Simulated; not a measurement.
# Infrared lines of Zn₂SeS

Zn₂SeS, trigonal, space group R3m (No. 160), a = 3.860 Å and c = 18.936 Å. The modes were computed with PBEsol+D4 by linear response, at the computed lattice constants. Each line is drawn with a width of 6 cm⁻¹, chosen for the plot; the lines are those of transverse modes, and the longitudinal ones of polar modes lie higher.

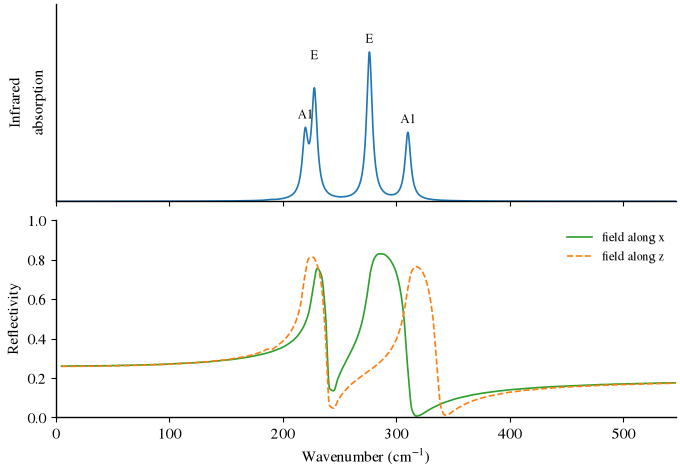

Of the 12 modes at the zone centre three are acoustic. The other 9 lie at six frequencies. In the infrared spectrum the E mode at 276.3 cm⁻¹ is the strongest. With the field along x more than 80 % of the light is reflected from about 280 to 295 cm⁻¹: the reststrahlen band. The reflectivity treats each mode as an oscillator whose damping is assumed to be 2 % of its frequency.

| frequency (cm⁻¹) | modes | symmetry | infrared (strongest = 100) |
| --- | --- | --- | --- |
| 59.1 | 2 | E | 0 |
| 188.6 | 1 | A1 | 0.3 |
| 219.7 | 1 | A1 | 41 |
| 227.8 | 2 | E | 71 |
| 276.3 | 2 | E | 100 |
| 310.2 | 1 | A1 | 46 |

Whether Zn₂SeS takes this structure at room conditions isn't tested here.

The run (DFPT phonons, PBEsol+D4, Zn2SeS, 4 atoms, k-mesh 9×9×9, cutoff 420 eV) took 8.5 min on 2 threads of Intel Xeon Platinum 8488C (Sapphire Rapids), shared host.
